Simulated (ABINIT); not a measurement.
LiHF2 (R-3m), treated twice.

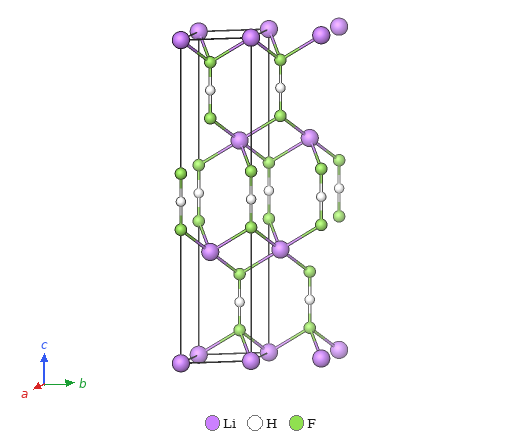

The structure (lithium purple, hydrogen white, fluorine green). Bonds to atoms that aren't drawn are left out. 1×2×1 conventional cells are drawn. Some periodic images of atoms are drawn too.

It takes space group R-3m (No. 166, trigonal). Conventional cell: a = 2.934 Å, b = 2.934 Å, c = 13.100 Å, α = 90.00°, β = 90.00°, γ = 120.00°. Nearest to Li lie 6 F at 1.99 Å. H has 2 F at 1.14 Å nearest. Nearest to F lie 1 H at 1.14 Å and 3 Li at 1.99 Å. Farther neighbours and most contacts between anions are not listed.

```
Li H F
1.0
     1.46698    0.84696    4.36669
    -1.46698    0.84696    4.36669
     0.00000   -1.69393    4.36669
Li H F
1 1 2
Direct
  0.00000 0.00000 0.00000
  0.50000 0.50000 0.50000
  0.41330 0.41330 0.41330
  0.58670 0.58670 0.58670
```

The cell and positions are those that the Materials Project relaxed with its own functionals (PBE, PBE+U or r2SCAN), kept fixed.

The first (ABINIT, G0W0 on LDA, norm-conserving files, 4×4×4 mesh, 22 bands, screening to 87.1 eV, Godby-Needs plasmon pole) moved the gap on the mesh from 8.10 eV to 13.27 eV.

Q: What gap does the second give (ABINIT, self-consistent COHSEX on LDA, norm-conserving files, 4×4×4 mesh, 22 bands, screening to 87.1 eV, static, carried to self-consistency)?

15.57 eV, that is +2.30 eV from the first. The static self-energy lacks the factor Z, and iterating it weakens the screening, so it overshoots.

In the updated screening the q = 0 part is built from Kohn-Sham bands under a rigid shift, the other q from the quasiparticle levels.

Wall times in the study that this comes from, which may hold more runs than are used here (ABINIT, LDA, LiHF2, 4 atoms, cutoff 36 Ha), all on 4 MPI ranks of Arm Neoverse V2, shared host:

| run | k-mesh | bands | screening cutoff | frequencies | runs | wall time |
| --- | --- | --- | --- | --- | --- | --- |
| SCF | 8×8×8 | – | – | – | 1 | 24 s |
| states at fixed density | 4×4×4 | 26 | – | – | 1 | 5.1 s |
| screening | 4×4×4 | 22 | 3.2 Ha | plasmon pole | 1 | 7 s |
| G0W0 self-energy | 4×4×4 | 22 | 3.2 Ha | plasmon pole | 1 | 2.6 s |
| self-consistent COHSEX self-energy, one cycle | 4×4×4 | 22 | 3.2 Ha | – | 4 | 60 to 61 s each |
| screening, one cycle | 4×4×4 | 22 | 3.2 Ha | – | 6 | 2.3 to 6.4 s each |

Each time is that of one step. Some steps read the files of earlier runs, which need not all be listed here.

[Paths, hosts, dates, memory and timing lines, banners, echoed tables and standing remarks are left out of the program output.]

[Logs are printed without paths, hosts, clocks, repeated set-up lines and the standing remarks that a program may print on its own settings, such as how far it seeks lower states.]

[Runs of the session that timed out or met a known fault of the program may be left out.]

[Hosts, paths, dates, database ids (printed as entryN), source tags and the programs' standing remarks are cut or masked in the printed files.]

[G0W0 gaps are taken among the corrected bands and points alone; a level outside them can change the order at an edge.]

[Where the unnamed code stands beside ABINIT at settings called matched, ABINIT's density can come from a denser mesh and the files from another edition; pairs whose starting gaps differed by over 0.03 eV were left out, so agreement reads better than it is.]
